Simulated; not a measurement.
# EuFe2As2: which magnetic order is lowest, part 2 of 2

Aim: find out whether EuFe2As2 carries moments, and which collinear order costs least.

Plane-wave spin-polarised DFT; first run at LDA with U = 6 eV on Eu f; each input names its own settings.

So far, largest site moment (μB): step 2 (start 1: ferro +++) 6.93; step 3 (ferrimagnetic, start moments [7.0, 2.8, -2.8, 0.0, 0.0] μB …) 6.93.

### Step 4. Order 3, typed as antiferro q=(1/2,1/2,1/2) +−+−−+ (continued)

Level of this step: LDA with U = 6 eV on Eu f; plane-wave spin-polarised DFT, collinear, default PAW files, self-consistent single point.

Site moment by atom:

```tsv
atom	site moment (μB)
Eu1	6.93
Eu2	-6.93
Fe3	1.08
Fe4	-1.08
Fe5	-1.08
Fe6	1.08
As7	0.01
As8	-0.01
As9	0.01
As10	-0.01
```

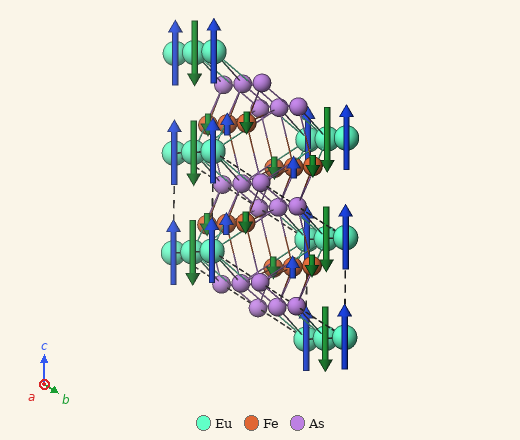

Site moment as arrows, the longest 6.93 μB. Up and down stand for the sign. Arrows give size and sign along the axis of quantisation, drawn up and down the page. Each arrow also spans its atom, so small moments look longer than they are. The two directions have two colours. Bonds to atoms that aren't drawn are left out. 1×1×2 cells are drawn. Some periodic images of atoms are drawn too.

The run ends antiferromagnetic, with moments up to 6.93 μB, 1.16 meV an atom below the first run in free energy.

### Step 5. Order 4, typed as antiferro q=(0,1/2,0) +−−++−

The density is converged from the given moments; the state reached depends on that start.

The cell is doubled to 10 atoms to hold this order.

This run holds the same structure in another cell (a 13.324 → 6.662 Å, b 12.125 → 13.324 Å, c 3.906 → 6.662 Å, α 90.0 → 145.9°, β 73.0 → 145.9°, γ 24.5 → 49.0°).

input.yaml

```yaml
crystal:
  lattice:
    - [-1.9531, 1.9531, 6.06235]
    - [3.9062, -3.9062, 12.1247]
    - [1.9531, 1.9531, -6.06235]
  atoms:
    - { symbol: Eu, position: [0.0, 0.0, 0.0], spin: 7.0 }
    - { symbol: Eu, position: [0.0, 0.5, 0.0], spin: -7.0 }
    - { symbol: Fe, position: [0.25, 0.375, 0.5], spin: -2.8 }
    - { symbol: Fe, position: [0.25, 0.875, 0.5], spin: 2.8 }
    - { symbol: Fe, position: [0.75, 0.125, 0.5], spin: 2.8 }
    - { symbol: Fe, position: [0.75, 0.625, 0.5], spin: -2.8 }
    - { symbol: As, position: [0.3625, 0.18125, 0.0] }
    - { symbol: As, position: [0.3625, 0.68125, 0.0] }
    - { symbol: As, position: [0.6375, 0.31875, 0.0] }
    - { symbol: As, position: [0.6375, 0.81875, 0.0] }
magnetization:
  spin_polarized: true
kpoints:
  mp_grid: { grid: [14, 7, 14] }
hamiltonian:
  xc: lda
  hubbard:
    sites: [{ species: Eu, l: f, u_eff: 6.0 }]
    projectors: ortho-atomic
scf:
  occupations: { method: fermi_dirac, width: 0.1 }
  lower_state_search: "off"
checkpoint:
  write: ground.run
  compress: false
  write_wavefunctions: false
  write_every: 100000
```

On the command line:

```console
$ dft run input.yaml --threads 4 --pin off --max-ram 8192MiB --backend cpu --events-out ev --progress --plain --runs-dir out
```

Numbers of over 12 decimals in the logs are rounded to 6 here.

Log:

```text
[...]
Crystal: 10 atoms, lattice volume = 185.004 Å³
Basis set: ecut = 420 eV, 3645 PW (Γ), FFT grids on a1+a3, a2+2a3, a3
Bands: 110, of which v1, the nominal top of the filled ones, is band 79 counted from 1 (78 counted from 0)
Symmetry: 4 space group operations
[...]
k-points: 372 of 1372
[...]
Starting moments: Σ|m| = 25.2 μB on 6 of 10 sites
[...]
Free energy (F): -53910.994113 eV
[...]
Internal energy: -53910.649070 eV  (E = F + TS)
E sigma→0 (E₀):  -53910.821591 eV
Entropy (-TS):   -0.345043 eV (-34.504 meV/atom)
Fermi energy:    13.468776 eV
[...]
Occupation matrices written to <dir>
[key lines of the parts left out:]
SCF converged after 22 iterations
Magnetization: 0.0000 μB (79.0000 up, 79.0000 down)
```

Elapsed: 5.4 min, on 4 threads of Arm Neoverse V2, shared host; peak memory 7.7 GiB; 21 min of CPU time.

The run ends antiferromagnetic, with moments up to 6.91 μB, 1.63 meV an atom below the first run in free energy.

### Step 6. Order 5, typed as antiferro q=(0,1/2,0) +−+−−+

The density is converged from the given moments; the state reached depends on that start.

This order needs a doubled cell of 10 atoms.

input.yaml, the sections that differ from step 5:

```yaml
crystal:
  lattice:
    - [-1.9531, 1.9531, 6.06235]
    - [3.9062, -3.9062, 12.1247]
    - [1.9531, 1.9531, -6.06235]
  atoms:
    - { symbol: Eu, position: [0.0, 0.0, 0.0], spin: 7.0 }
    - { symbol: Eu, position: [0.0, 0.5, 0.0], spin: -7.0 }
    - { symbol: Fe, position: [0.25, 0.375, 0.5], spin: 2.8 }
    - { symbol: Fe, position: [0.25, 0.875, 0.5], spin: -2.8 }
    - { symbol: Fe, position: [0.75, 0.125, 0.5], spin: -2.8 }
    - { symbol: Fe, position: [0.75, 0.625, 0.5], spin: 2.8 }
    - { symbol: As, position: [0.3625, 0.18125, 0.0] }
    - { symbol: As, position: [0.3625, 0.68125, 0.0] }
    - { symbol: As, position: [0.6375, 0.31875, 0.0] }
    - { symbol: As, position: [0.6375, 0.81875, 0.0] }
# magnetization, kpoints, hamiltonian, scf, checkpoint: as in step 5
```

Log:

```text
[...]
Crystal: 10 atoms, lattice volume = 185.004 Å³
Basis set: ecut = 420 eV, 3645 PW (Γ), FFT grids on a1+a3, a2+2a3, a3
Bands: 110, of which v1, the nominal top of the filled ones, is band 79 counted from 1 (78 counted from 0)
Symmetry: 4 space group operations
[...]
k-points: 372 of 1372
[...]
Starting moments: Σ|m| = 25.2 μB on 6 of 10 sites
[...]
Free energy (F): -53911.035986 eV
[...]
Internal energy: -53910.693294 eV  (E = F + TS)
E sigma→0 (E₀):  -53910.864640 eV
Entropy (-TS):   -0.342692 eV (-34.269 meV/atom)
Fermi energy:    13.471729 eV
[...]
Occupation matrices written to <dir>
[key lines of the parts left out:]
SCF converged after 21 iterations
Magnetization: 0.0000 μB (79.0000 up, 79.0000 down)
```

The job ended after 5.2 min (4 threads; peak memory 7.7 GiB; 20 min of CPU time).

The run ends antiferromagnetic, with moments up to 6.92 μB, 5.81 meV an atom below the first run in free energy.

### Step 7. The states side by side

Lowest of the starts tried; no proof of the ground state. Ranking, by row:

```tsv
typed order	final state	order kept	energy over the lowest (meV an atom)	energy (meV a magnetic atom)	largest moment (μB)	net moment (μB a cell)	atoms
antiferro q=(0,1/2,0) +-+--+	antiferromagnetic	yes	0	0	6.923	0	10
ferri ++-	ferrimagnetic	yes	2.622	4.371	6.928	7.11	5
antiferro q=(0,1/2,0) +--++-	antiferromagnetic	yes	4.187	6.979	6.908	0	10
antiferro q=(1/2,1/2,1/2) +-+--+	antiferromagnetic	yes	4.656	7.759	6.925	0	10
ferro +++	ferromagnetic	yes	5.815	9.691	6.927	8.031	5
```

### Step 8. Results

| Quantity | Value |
| --- | --- |
| lowest state found | antiferromagnetic (typed antiferro q=(0,1/2,0) +−+−−+) |
| largest site moment in that state | 6.92 μB |
| net moment a cell in that state | 0 μB |
| next state | ferrimagnetic, 4.37 meV a magnetic atom higher |

What this shows: Of the runs that finished, the antiferromagnetic state from the start «antiferro q=(0,1/2,0) +−+−−+» lies lowest, with moments up to 6.92 μB, 4.4 meV a magnetic atom below the next, a ferrimagnetic state. The moment on Fe2 and its copies runs from 0.49 to 1.21 μB over the orders, so it hangs on the order, and a model of rigid spins is rough.

To bear in mind: Only free energies at a smearing of 0.1 eV are compared; with states at the Fermi level the differences shift at zero width. Only 5 distinct end states were reached, which is no proof of the ground state: further patterns and wavevectors are not in the ranking. The cell is a database entry; whether it is the phase that this substance takes at low temperature was not checked, so the results belong to this structure alone. The program's own search for lower states was off in the run that this rests on. The 4f shell is half filled, so it carries no orbital moment to first order.

[Logs and program files are shortened in this print: banners, set-up blocks, solver, clock and traceback lines can be left out without a mark of their own.]

[Logs are printed without paths, hosts, clocks, repeated set-up lines and the standing remarks that a program may print on its own settings, such as how far it seeks lower states.]

[Hosts, paths, dates, database ids (printed as entryN), source tags and the programs' standing remarks are cut or masked in the printed files.]

[Where a cell is said to come from a database of computed structures, the database is the Materials Project.]
